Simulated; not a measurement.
Gd

```yaml
crystal:
  lattice:
    - [3.63600, 0.00000, 0.00000]
    - [-1.81800, 3.14887, 0.00000]
    - [0.00000, 0.00000, 5.78260]
  atoms:
    - { symbol: Gd, position: [0.33333, 0.66667, 0.25000] }
    - { symbol: Gd, position: [0.66667, 0.33333, 0.75000] }
```

Space group P6₃/mmc; spin-polarised.

Theory: DFT PBE, scalar-relativistic, plane waves, PAW.

In a PAW calculation such maps are meaningful between the atoms, not at the nuclei.

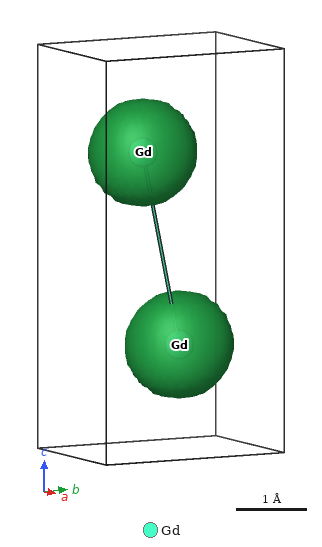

Figure 1. Isosurfaces of the magnetisation density (up minus down) at +0.6 (green) and −0.6 e/Å³ (red), seen at an oblique angle. Sticks mark near contacts.

Q: Describe the spin distribution.

A: The spin density sits on Gd: +7.4 μB (×2) in one cell of 2 atoms: parallel moments (a ferromagnetic arrangement) in this solution. The cell of the calculation (2 atoms) carries 15.3 μB of net spin moment. Only one sign reaches the isovalue.

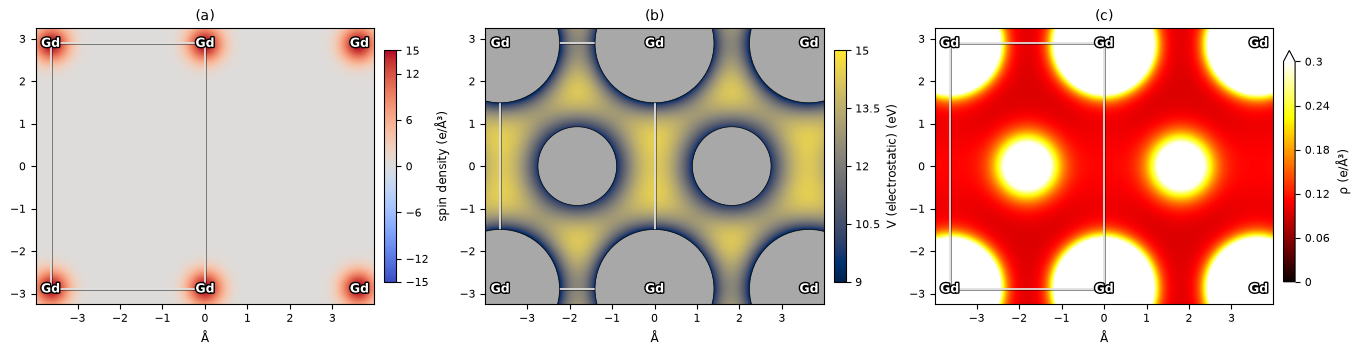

Figure 2. (a) magnetisation density (up minus down); (b) electrostatic potential (local pseudopotential plus Hartree) felt by an electron; (c) valence electron density on the (100) plane of the conventional cell. Grey discs cover the atomic cores in the potential map.

Q: Read the bonding off the picture.

A: The plane passes through Gd nuclei. Gd–Gd (3.64 Å): ρ is about 0.1 e/Å³ halfway. Between the atoms the lowest density in this plane is 0.09 e/Å³.

Q: Does the calculation make it a metal, or give it a gap?

A: It is gapless in this calculation (a metal or semimetal).

Timing: the PBE single point behind this (2 atoms in its input) took 16 min on 8 threads of AMD EPYC 7R13 (Zen 3), with a peak memory of 3.4 GiB. Command: `dft run input.yaml --threads 8 --pin off --max-ram 24576MiB --backend cpu --events-out ev --progress --plain --runs-dir out`. The host was shared, and the program was a development build.
